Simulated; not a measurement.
# Ge_Al in AlN: formation energy and charge states

Ge on an Al site (Ge_Al) in AlN (P6₃mc), in a supercell of 72 atoms. The energies are r²SCAN results of an electronic-structure code. Formation energies are given with chemical potentials of the pure elements. For Al that is the Al-rich limit. Other conditions shift all charge states alike, by an amount that depends on the compounds of Ge too. The solid line is the lowest formation energy, dotted lines continue each charge state, and the slope is the charge.

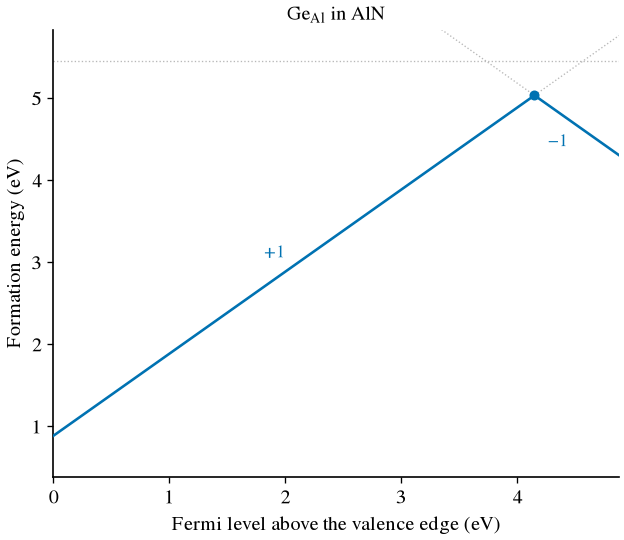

## Read from the plot

1. Which charge state is the lowest with the Fermi level 2.0 eV above the valence edge, and what does the defect cost there?
2. Where is the level ε(+1/−1)?
3. Does it act as a donor or an acceptor when the Fermi level is in the middle of the gap?

## Answers

1. +1, at 2.88 eV.
2. 4.15 eV above the valence edge, which is 0.73 eV below the conduction edge.
3. As a donor: it is positively charged.

Charge states from +1 to −1 were run. Charged states carry corrections for the periodic images and the potential's zero, of up to 0.39 eV. The gap is 4.88 eV in r²SCAN, as a rule still less than the measured one. Ge is taken from the pure element. If one of its compounds is more stable under these conditions, the defect costs more, by the same amount in every charge state.

Unless a measurement is named, the values are calculated.

Measured cost of this study's runs, whether or not they are used above, all on 4 threads of Arm Neoverse V1, shared host:

| run | level | formula | atoms | charge | k-mesh | cutoff | runs | wall time |
| --- | --- | --- | --- | --- | --- | --- | --- | --- |
| relaxation of atoms | r2SCAN | Al35GeN36 | 72 | -1 | 1×1×1 | 500 eV | 1 | 2.6 min |
| relaxation of atoms | r2SCAN, spin-polarised | Al35GeN36 | 72 | 0 | 1×1×1 | 500 eV | 1 | 4.9 min |
| relaxation of atoms | r2SCAN | Al35GeN36 | 72 | +1 | 1×1×1 | 500 eV | 1 | 74 s |
| relaxation of atoms and bands | r2SCAN | AlN | 8 | 0 | 3×3×1 | 500 eV | 1 | 11 s |
| SCF, from a saved state | r2SCAN | Al35GeN36 | 72 | -1 | 2×2×2 | 500 eV | 1 | 77 s |
| SCF, from a saved state | r2SCAN, spin-polarised | Al35GeN36 | 72 | 0 | 2×2×2 | 500 eV | 2 | 3.2 to 3.4 min each |
| SCF and fields at the nuclei, from a saved state | r2SCAN, spin-polarised | Al35GeN36 | 72 | 0 | 2×2×2 | 500 eV | 1 | 3.4 min |
| SCF, from a saved state | r2SCAN | Al35GeN36 | 72 | +1 | 2×2×2 | 500 eV | 1 | 83 s |
| SCF and bands | r2SCAN | AlN | 8 | 0 | 6×6×2 | 500 eV | 1 | 7.5 s |
| place-levels (post-processing) | r2SCAN | Al35GeN36 | 72 | 0 | – | – | 1 | 0.37 s |

Each time is that of one step. Some steps read the files of earlier runs, which need not all be listed here.
